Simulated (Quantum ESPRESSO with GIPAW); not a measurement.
# Reading a static ¹³C powder pattern: C₆H₁₂N₃P

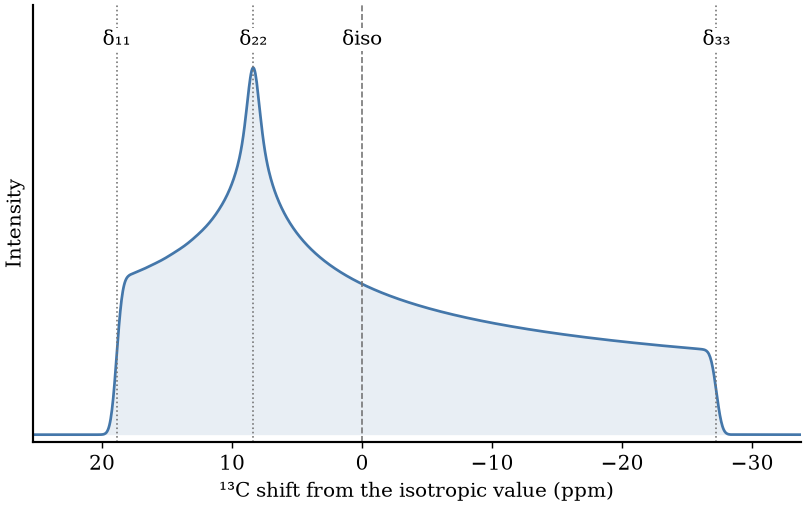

C₆H₁₂N₃P, trigonal, space group R3m (No. 160). Shieldings were computed by the GIPAW method with PBE in Quantum ESPRESSO, after atoms and cell had been relaxed with PBE-D3(BJ). The plot shows what one of the C sites, C(2), would give in a powder that doesn't spin, from the shielding tensor alone; couplings to other nuclei are left out, and 0.84 ppm of broadening is added. No reference line is used, so all values count from the isotropic shift.

C(2) has one N, two H and one P at 1.10 to 1.89 Å. The pattern's two ends give δ₁₁ = 18.9 ppm and δ₃₃ = −27.3 ppm, its peak δ₂₂ = 8.4 ppm. The span is 46.2 ppm and the skew 0.54. Fast spinning at the magic angle would gather all this into one line at zero, the mean of the three.

Measured cost of this study's runs, whether or not they are used above (PBE, PH12C6N3, 22 atoms, k-mesh 4×4×4, cutoff 55 Ry), all on 4 MPI ranks of Arm Neoverse V2, shared host:

| program | run | wall time |
| --- | --- | --- |
| Quantum ESPRESSO's pw.x | SCF | 38 s |
| Quantum ESPRESSO's gipaw.x | NMR shieldings | 8.7 min |

Each time is that of one step. Some steps read the files of earlier runs, which need not all be listed here.

[This study's Quantum ESPRESSO runs used a patched development version (8.0dev).]
